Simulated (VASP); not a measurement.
**Cu2O (Cuprite) with r2SCAN: from relaxation to properties**

Aim: relax Cu2O (Cuprite) with r2SCAN, compute its properties on that cell and hold them against experiment. The steps: full relaxation (r2SCAN), single point with fields (r2SCAN), bands along the symmetry lines (r2SCAN), density of states (r2SCAN), zone-centre phonons (r2SCAN), independent-particle dielectric function (r2SCAN), band structure (HSE06) and bands along the symmetry lines (TB-mBJ). Left out of this account: 1 further run (core levels: core levels are not valid at this level). The start is a cell from a database of measured crystal structures.

Program: VASP 6.6.1. Level of theory: r2SCAN; plane waves and PAW (Cu, O), in the first sound run; inputs show where later runs differ. Results are calculated unless marked as measured.

**Measured values to reproduce.**

“Phonons, Nature of Bonding and Their Relation to Anomalous Thermal Expansion Behavior of M2O (M=Au, Ag, Cu)” (2013, arxiv:1311.4701) quotes from earlier work for Cu2O, cuprite, simple cubic (powder, 293 K): lattice constant a (cubic lattice parameter) 4.268 Å [room-temperature value, includes thermal expansion effects].

For Cu2O, cuprite (literature value for bulk), “Importance of surface oxygen vacancies for ultrafast hot carrier relaxation and transport in Cu2O” (2021, arxiv:2103.03167) quotes earlier work: band gap (direct band gap, experimental column) 2.17 eV.

This is a report of a sequence of runs, with most program output left out.

The database entry behind the starting cell differs from later determinations by our own check (0.1 to 0.3 % short, probably kX units), so it need not match the best structure at ambient conditions.

## Step 1: The structure

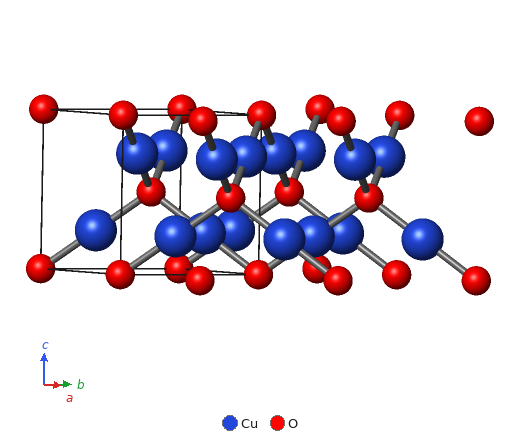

The cell as given, slightly off an axis (copper blue, oxygen red). 2×2×1 cells are drawn. Bonds to atoms that aren't drawn are left out. Some periodic images of atoms are drawn too.

As a file:

```xyz
6
Lattice="4.2600 0.0000 0.0000 0.0000 4.2600 0.0000 0.0000 0.0000 4.2600" Properties=species:S:1:pos:R:3 pbc="T T T"
Cu    1.0650    1.0650    1.0650
Cu    1.0650    3.1950    3.1950
Cu    3.1950    3.1950    1.0650
Cu    3.1950    1.0650    3.1950
O     0.0000    0.0000    0.0000
O     2.1300    2.1300    2.1300
```

## Step 2: Full relaxation (r2SCAN)

The start need not lie at this functional's minimum. ISIF = 3 frees volume, shape and positions, and EDIFFG sets the threshold on forces and stress at which the search stops. r2SCAN adds the kinetic-energy density, costs more than a GGA and is run with LASPH.

Input file INCAR:

```
SYSTEM = Cu2O
PREC = Accurate
ENCUT = 520
EDIFF = 1E-06
NELM = 100
ISMEAR = 0
SIGMA = 0.05
LREAL = .FALSE.
ALGO = Normal
METAGGA = R2SCAN
LASPH = .TRUE.
NBANDS = 34
LORBIT = 11
LWAVE = .FALSE.
LCHARG = .FALSE.
KPAR = 4
IBRION = 2
NSW = 60
ISIF = 3
EDIFFG = -0.01
```

Input file POSCAR:

```
Cu2O
1.0
    4.2600000000      0.0000000000      0.0000000000
    0.0000000000      4.2600000000      0.0000000000
    0.0000000000      0.0000000000      4.2600000000
Cu O
4 2
Direct
    0.2500000000      0.2500000000      0.2500000000
    0.2500000000      0.7500000000      0.7500000000
    0.7500000000      0.7500000000      0.2500000000
    0.7500000000      0.2500000000      0.7500000000
    0.0000000000      0.0000000000      0.0000000000
    0.5000000000      0.5000000000      0.5000000000
```

Input file KPOINTS:

```
Automatic mesh
0
Gamma
5 5 5
0 0 0
```

Potentials, in the order of the species: Cu and O (PBE family, release 64).

Started as:

```sh
$ mpirun -np 4 vasp_std
```

It took 24 s on 4 MPI ranks of AMD EPYC 9R45, shared host; peak memory 0.69 GiB; 94 s of CPU time.

The gap is read on the k-mesh alone, so it is an upper bound where the band edges lie off the mesh. The PAW data sets were made with PBE, which is usual practice but a small mismatch for other functionals. The run keeps the 48 symmetry operations of its start, so it cannot find a distortion of lower symmetry.

Little changed from the start: no atom moved by 0.005 Å and no cell edge by 0.1 %.

A gap read on the k-mesh alone can miss the band edges.

This step gave:

- electrons: 56
- bands: 34
- irreducible k-points: 10
- symmetry operations: 48
- free energy (TOTEN): -58.2067 eV
- Fermi energy: 4.847 eV
- pressure: 0.01522 GPa
- metallic: no
- valence top at k: 0, 0, 0
- conduction bottom at k: 0, 0, 0
- least direct gap at k: 0, 0, 0
- SCF cycles over all ionic steps: 16
- gap on the k-mesh: 0.7651 eV
- least direct gap on the k-mesh: 0.7651 eV

It ends with forces that vanish by symmetry and a pressure of 0.02 GPa. The volume lies +0.0 % from that of the database's start.

## Step 3: Single point with fields (r2SCAN)

The relaxed cell gets a fresh self-consistent run, on a basis set for its own volume, to fix the density and to check the remaining stress.

Changes to INCAR since step 2:

```diff
@@ -14,7 +14,5 @@
 LWAVE = .FALSE.
-LCHARG = .FALSE.
-KPAR = 4
-IBRION = 2
-NSW = 60
-ISIF = 3
-EDIFFG = -0.01
+LCHARG = .TRUE.
+ISIF = 2
+LELF = .TRUE.
+LVHAR = .TRUE.
```

POSCAR is that of step 2.

KPOINTS is that of step 2.

Started as:

```sh
$ mpirun -np 4 vasp_std
```

The job ended after 21 s (4 MPI ranks; peak memory 0.48 GiB).

This step gave:

```yaml
scf_cycles: 16
bands: 36
fermi_energy: 4.904 eV
pressure: 0.009626 GPa
```

Valence electrons inside each PAW sphere by angular momentum. Sphere charges, by row:

```
atom  s (e)  p (e)  d (e)  tot (e)
 Cu1  0.433  0.335  9.248    10.02
 Cu2  0.433  0.335  9.248    10.02
 Cu3  0.433  0.335  9.248    10.02
 Cu4  0.433  0.335  9.248    10.02
  O5  1.551  3.511      0    5.062
  O6  1.551  3.511      0    5.062
```

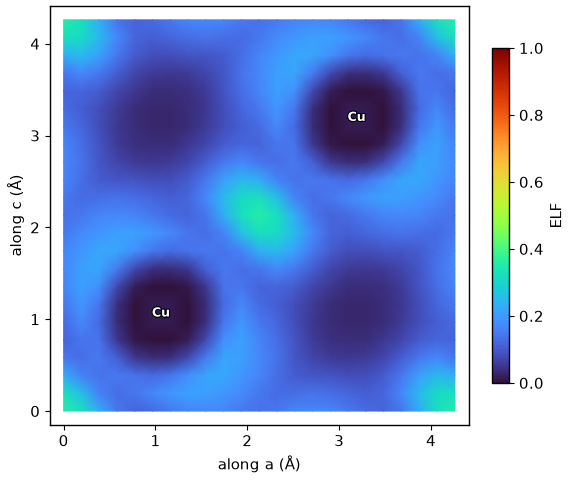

ELF in the ac plane at fractional y = 0.250, with atoms of Cu within 0.2 Å of it. It is the smooth field of the valence electrons, not physical close to the nuclei.

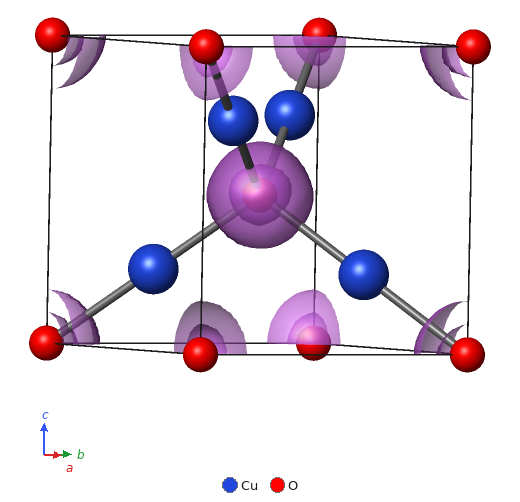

Surface of ELF = 0.76. Bonds to atoms that aren't drawn are left out.

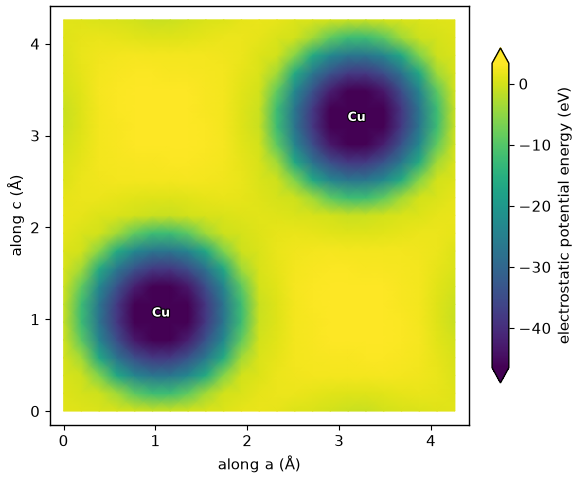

Electrostatic potential energy in the ac plane at fractional y = 0.250, with atoms of Cu within 0.2 Å of it. With pseudopotentials it is smooth inside the atoms' cores, unlike the true potential.

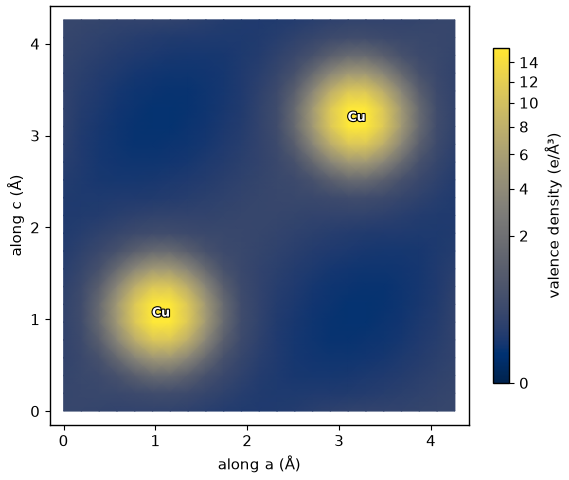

Valence density in the ac plane at fractional y = 0.250, with atoms of Cu within 0.2 Å of it. It is the smooth field of the valence electrons, not physical close to the nuclei. The colour scale is stretched toward low values.

In this run the pressure is 0.01 GPa, small enough to go on.

## Step 4: Bands along the symmetry lines (r2SCAN)

The mesh alone shows little of the dispersion and can miss band extrema, so KPOINTS_OPT adds a path through the symmetry points after the self-consistent cycle.

Input file INCAR:

```
SYSTEM = Cu2O
PREC = Accurate
ENCUT = 520
EDIFF = 1E-06
NELM = 100
ISMEAR = 0
SIGMA = 0.05
LREAL = .FALSE.
ALGO = Normal
METAGGA = R2SCAN
LASPH = .TRUE.
NBANDS = 44
LORBIT = 11
LWAVE = .FALSE.
LCHARG = .FALSE.
KPAR = 4
```

POSCAR is that of step 3.

KPOINTS is that of step 3.

Input file KPOINTS_OPT:

```
Line mode
16
Line-mode
Reciprocal
  0.00000000   0.00000000   0.00000000 GAMMA
  0.00000000   0.50000000   0.00000000 X

  0.00000000   0.50000000   0.00000000 X
  0.50000000   0.50000000   0.00000000 M

  0.50000000   0.50000000   0.00000000 M
  0.00000000   0.00000000   0.00000000 GAMMA

  0.00000000   0.00000000   0.00000000 GAMMA
  0.50000000   0.50000000   0.50000000 R

  0.50000000   0.50000000   0.50000000 R
  0.00000000   0.50000000   0.00000000 X

  0.50000000   0.50000000   0.00000000 M
  0.50000000   0.50000000   0.50000000 R
```

Started as:

```sh
$ mpirun -np 4 vasp_std
```

Run time: 1.9 min. Hardware: 4 MPI ranks; peak memory 0.82 GiB; 7.6 min of CPU time.

Numbers from this step:

* SCF cycles: 15
* bands: 44
* Fermi energy: 4.806 eV
* pressure: 0.008460 GPa
* least gap on mesh and path: 0.7650 eV
* least direct gap on mesh and path: 0.7651 eV

Electronic bands along the path, in eV, zero at the valence-band top; v1 is the highest filled band, c1 the lowest empty one:

```
    point     v4     v3     v2     v1    c1    c2    c3    c4
        Γ  -1.65   0.00   0.00   0.00  0.77  1.51  1.51  8.46
        X  -1.28  -1.28  -0.38  -0.38  2.53  2.53  4.53  4.53
        M  -1.29  -1.29  -0.66  -0.66  2.21  2.21  4.16  4.16
        Γ  -1.65   0.00   0.00   0.00  0.77  1.51  1.51  8.46
        R  -0.94  -0.60  -0.60  -0.60  2.74  2.74  2.74  5.26
        X  -1.28  -1.28  -0.38  -0.38  2.53  2.53  4.53  4.53
jump to M  -1.29  -1.29  -0.66  -0.66  2.21  2.21  4.16  4.16
        R  -0.94  -0.60  -0.60  -0.60  2.74  2.74  2.74  5.26
```

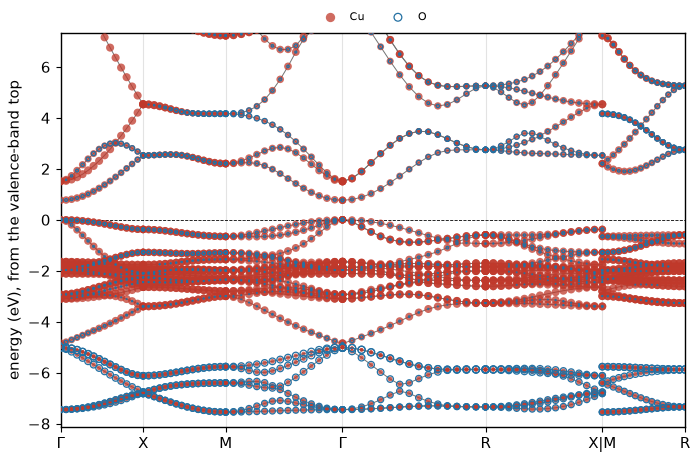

Electronic bands along the path; dots are coloured as in the legend, and their area grows with the weight.

The path finds the gap of the mesh within 0.02 eV, so the mesh comes close to both band edges.

## Step 5: Density of states (r2SCAN)

A density of states needs more k-points than a total energy; ISMEAR = -5 takes tetrahedra, and LORBIT projects the states on the PAW spheres. The mesh is finer than in the run before.

Changes to INCAR since step 4:

```diff
@@ -5,3 +5,3 @@
 NELM = 100
-ISMEAR = 0
+ISMEAR = -5
 SIGMA = 0.05
@@ -16 +16,2 @@
 KPAR = 4
+NEDOS = 2001
```

POSCAR is that of step 4.

Input file KPOINTS:

```
Automatic mesh
0
Gamma
8 8 8
0 0 0
```

Started as:

```sh
$ mpirun -np 4 vasp_std
```

The job ended after 63 s (4 MPI ranks; peak memory 0.88 GiB).

This step gave:

| Item | Value |
| --- | --- |
| irreducible k-points | 35 |
| free energy (TOTEN) | -58.2093 eV |
| Fermi energy | 4.599 eV |
| pressure | -0.03626 GPa |
| gap on the k-mesh | 0.7650 eV |
| least direct gap on the k-mesh | 0.7650 eV |

The density of states has structure finer than the step of the table below, so its rows give means over 1 eV, whole bins alone (the curve runs from -12.0 to 7.88 eV). Peaks (eV: height): total -2.6: 28.3, -2.5: 29.8, -2.4: 39.7, -2.2: 28.4, -2.0: 32.5, -1.9: 42.4, -1.7: 22.4; Cu d -2.6: 24.7, -2.5: 26.8, -2.4: 36.8, -2.2: 26.8, -2.0: 31.0, -1.9: 40.7, -1.7: 20.8; O p -7.4: 8.21, -5.9: 7.18, -5.9: 7.61, -1.3: 1.47, -0.6: 1.56.

States under -12.0 eV and over 7.9 eV are left out. Table of density of states by energy, zero at the valence-band top; means over each step; values in states/eV/cell:

```
energy (eV)  total    Cu d     O p
         -9      0       0       0
         -8  0.135  0.0243  0.0596
         -7   5.85    1.27    2.67
         -6   5.59   0.854    2.88
         -5  0.454  0.0484   0.257
         -4  0.962   0.506  0.0381
         -3   8.78    7.20  0.0806
         -2   23.4    21.9   0.279
         -1   5.90    4.51   0.578
          0   1.61    1.16   0.186
          1  0.201   0.112  0.0142
          2   1.84   0.591   0.209
          3   2.77   0.588   0.432
          4   1.72   0.303   0.307
          5   1.41   0.237   0.154
          6   1.56   0.212   0.122
          7   1.74   0.180  0.0971
```

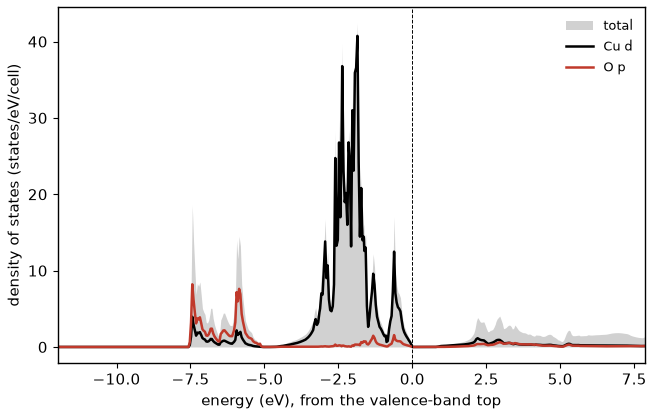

Density of states against energy.

The gap on this mesh is 0.76 eV. In the top eV of the valence band the largest shares in the PAW spheres are Cu d 74 % and O p 10 %. The rest lies in smaller channels or between the spheres.

## Step 6: Zone-centre phonons (r2SCAN)

Zone-centre modes test whether the atoms sit at a minimum within this cell. IBRION = 6 takes the force constants from differences of forces between displaced cells, so the forces must be tight.

Input file INCAR:

```
SYSTEM = Cu2O
PREC = Accurate
ENCUT = 520
EDIFF = 1E-08
NELM = 100
ISMEAR = 0
SIGMA = 0.05
LREAL = .FALSE.
ALGO = Normal
METAGGA = R2SCAN
LASPH = .TRUE.
NBANDS = 34
LORBIT = 11
LWAVE = .FALSE.
LCHARG = .FALSE.
KPAR = 4
IBRION = 6
NFREE = 2
POTIM = 0.015
ISIF = 2
NSW = 1
```

POSCAR is that of step 5.

Input file KPOINTS:

```
Automatic mesh
0
Gamma
5 5 5
0 0 0
```

Started as:

```sh
$ mpirun -np 4 vasp_std
```

Run time: 3.3 min. Hardware: 4 MPI ranks; peak memory 1.1 GiB; 13 min of CPU time.

The last energy, forces, stress and levels in OUTCAR belong to the last displaced cell, not to the cell of POSCAR.

Numbers from this step:

* bands: 34
* irreducible k-points: 10
* pressure of the cell: -0.05853 GPa
* largest force of the cell: 0 eV/Å

Transverse limit, no LO-TO splitting. Modes at Γ, with each element's share of the kinetic energy (negative means imaginary):

```
mode  frequency (cm⁻¹)  symmetry  Cu %  O %
   1              -6.2  acoustic    88   12
   2              -6.2  acoustic    88   12
   3              -6.2  acoustic    88   12
   4              73.6       T2u   100    0
   5              73.6       T2u   100    0
   6              73.6       T2u   100    0
   7              89.7        Eu   100    0
   8              89.7        Eu   100    0
   9             146.0       T1u    89   11
  10             146.0       T1u    89   11
  11             146.0       T1u    89   11
  12             356.6       A2u   100    0
  13             526.9       T2g     0  100
  14             526.9       T2g     0  100
  15             526.9       T2g     0  100
  16             649.3       T1u    23   77
  17             649.3       T1u    23   77
  18             649.3       T1u    23   77
```

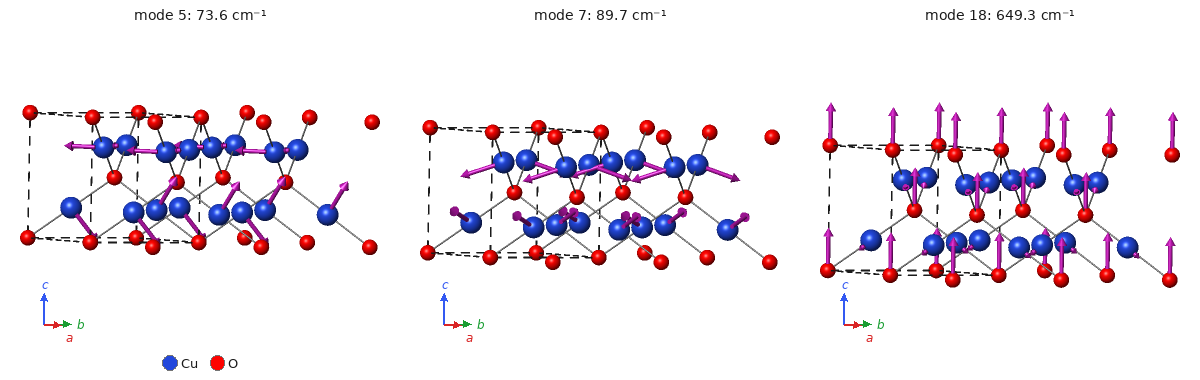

Displacement patterns of modes 5, 7 and 18 at Γ; arrows are exaggerated. Bonds to atoms that aren't drawn are left out. 2×2×1 cells are drawn. Some periodic images of atoms are drawn too.

The three acoustic modes lie within 6.2 cm⁻¹ of zero, and all others are real. By the characters of their eigenvectors the optical modes sort into (cm⁻¹) Raman active: T2g 527; infrared active: T1u 146, T1u 649; silent: T2u 74, Eu 90, A2u 357. With a centre of inversion no mode is active in both.

## Step 7: Independent-particle dielectric function (r2SCAN)

LOPTICS sums transitions from filled to empty bands. The mesh is finer than in the run before. NBANDS is raised for it.

Input file INCAR:

```
SYSTEM = Cu2O
PREC = Accurate
ENCUT = 520
EDIFF = 1E-06
NELM = 100
ISMEAR = 0
SIGMA = 0.05
LREAL = .FALSE.
ALGO = Normal
METAGGA = R2SCAN
LASPH = .TRUE.
NBANDS = 76
LORBIT = 11
LWAVE = .FALSE.
LCHARG = .FALSE.
KPAR = 4
LOPTICS = .TRUE.
NEDOS = 1500
CSHIFT = 0.1
```

POSCAR is that of step 6.

Input file KPOINTS:

```
Automatic mesh
0
Gamma
8 8 8
0 0 0
```

Started as:

```sh
$ mpirun -np 4 vasp_std
```

Run time: 1.8 min. Hardware: 4 MPI ranks; peak memory 1.6 GiB.

With so small a gap the low-energy part of the spectrum hangs on the few k-points near the gap and is not converged. These are independent-particle spectra without excitons or local fields, and fine structure depends on the mesh and on CSHIFT.

This step gave:

| Property | Result |
| --- | --- |
| SCF cycles | 16 |
| bands | 76 |
| irreducible k-points | 35 |
| Fermi energy | 4.831 eV |
| pressure | -0.07498 GPa |
| gap on the k-mesh | 0.7651 eV |
| least direct gap on the k-mesh | 0.7651 eV |

The imaginary dielectric function, xx has structure finer than the step of the table below, so its rows give means over 1 eV, whole bins alone (the curve runs from 0 to 25.0 eV). Peaks (eV: height): 3.4: 12.5, 3.9: 11.5.

The imaginary dielectric function, xx by photon energy; means over each step:

```
photon energy (eV)  imaginary dielectric function, xx
                 1                              0.404
                 2                               2.60
                 3                               8.46
                 4                               10.2
                 5                               5.82
                 6                               3.43
                 7                               2.56
                 8                               3.08
                 9                               2.38
                10                               2.04
                11                               1.84
                12                               1.66
                13                               1.31
                14                               1.23
                15                               1.04
                16                               1.07
                17                              0.957
                18                              0.960
                19                              0.993
                20                              0.847
                21                              0.685
                22                              0.628
                23                              0.524
                24                              0.551
```

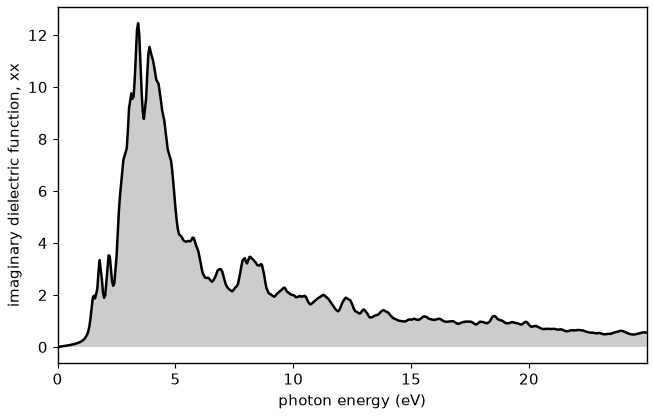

Imaginary dielectric function, xx, plotted against photon energy.

Real dielectric function, xx against photon energy:

```
photon energy (eV)  real dielectric function, xx
               0.0                          8.13
               2.5                          12.1
               5.0                         -1.96
               7.5                          1.18
              10.0                         0.320
              12.5                        0.0366
              15.0                         0.573
              17.5                         0.572
              20.0                         0.342
              22.5                         0.484
```

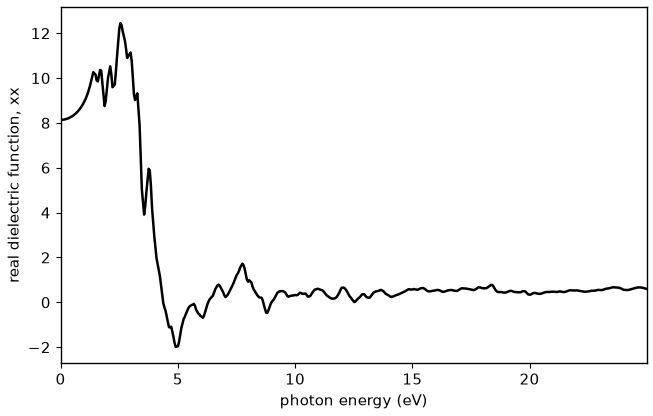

Real dielectric function, xx, plotted against photon energy.

The mean of ε2 over directions passes 5 % of its top at 1.35 eV, against a least direct gap of 0.77 eV on this mesh, so the first direct transitions are weak, forbidden or few.

## Step 8: Starting orbitals for the hybrid

A hybrid converges badly from random orbitals, so a cheap semilocal run writes a WAVECAR on the same mesh first.

Input file INCAR:

```
SYSTEM = Cu2O
PREC = Accurate
ENCUT = 520
EDIFF = 1E-05
NELM = 100
ISMEAR = 0
SIGMA = 0.05
LREAL = .FALSE.
ALGO = Normal
METAGGA = R2SCAN
LASPH = .TRUE.
NBANDS = 34
LORBIT = 11
LWAVE = .TRUE.
LCHARG = .FALSE.
KPAR = 2
NCORE = 2
```

POSCAR is that of step 7.

Input file KPOINTS:

```
Automatic mesh
0
Gamma
3 3 3
0 0 0
```

Started as:

```sh
$ mpirun -np 4 vasp_std
```

Run time: 11 s. Hardware: 4 MPI ranks; peak memory 0.59 GiB.

This step gave:

| Item | Value |
| --- | --- |
| SCF cycles | 15 |
| bands | 34 |
| irreducible k-points | 4 |
| free energy (TOTEN) | -58.1781 eV |
| Fermi energy | 4.856 eV |
| pressure | 0.3435 GPa |
| gap on the k-mesh | 0.7659 eV |
| least direct gap on the k-mesh | 0.7659 eV |

The run ends at a pressure of 0.34 GPa.

## Step 9: Band structure (HSE06)

This step: HSE06; plane waves and PAW (Cu, O) (VASP 6.6.1).

HSE06 mixes in a quarter of exact exchange at short range, at far higher cost; in semiconductors this cures much of the gap error, while metals seldom gain.

Input file INCAR:

```
SYSTEM = Cu2O
PREC = Accurate
ENCUT = 520
EDIFF = 1E-06
NELM = 100
ISMEAR = 0
SIGMA = 0.05
LREAL = .FALSE.
ALGO = Normal
LHFCALC = .TRUE.
AEXX = 0.25
GGA = PE
HFSCREEN = 0.2
LASPH = .TRUE.
NBANDS = 34
PRECFOCK = Fast
LORBIT = 11
LWAVE = .FALSE.
LCHARG = .FALSE.
KPAR = 2
```

POSCAR is that of step 8.

KPOINTS is that of step 8.

Changes to KPOINTS_OPT since step 4:

```diff
@@ -1,3 +1,3 @@
 Line mode
-16
+6
 Line-mode
```

The WAVECAR or CHGCAR of an earlier step is read.

Started as:

```sh
$ mpirun -np 4 vasp_std
```

Elapsed: 8.6 min, on 4 MPI ranks; peak memory 1.1 GiB.

The k-mesh is coarse for exact exchange; levels may shift by about 0.1 eV on a finer one.

This step gave:

```
SCF cycles                        : 11
free energy (TOTEN)               : -31.70 eV
Fermi energy                      : 4.040 eV
least gap on mesh and path        : 2.053 eV
least direct gap on mesh and path : 2.053 eV
```

(Part 1 of 2 ends here.)

[Lines on the potential files, build, host, timing and source positions are cut from VASP's logs without a mark.]

[Logs are printed without paths, hosts, clocks, repeated set-up lines and the standing remarks that a program may print on its own settings, such as how far it seeks lower states.]

[Hosts, paths, dates, database ids (printed as entryN), source tags and the programs' standing remarks are cut or masked in the printed files.]

[A measured line is paired with the nearest computed mode of its activity, which favours agreement.]

[In band tables of VASP the shares of atoms and orbitals are scaled to a sum of 1 inside the atoms' spheres.]
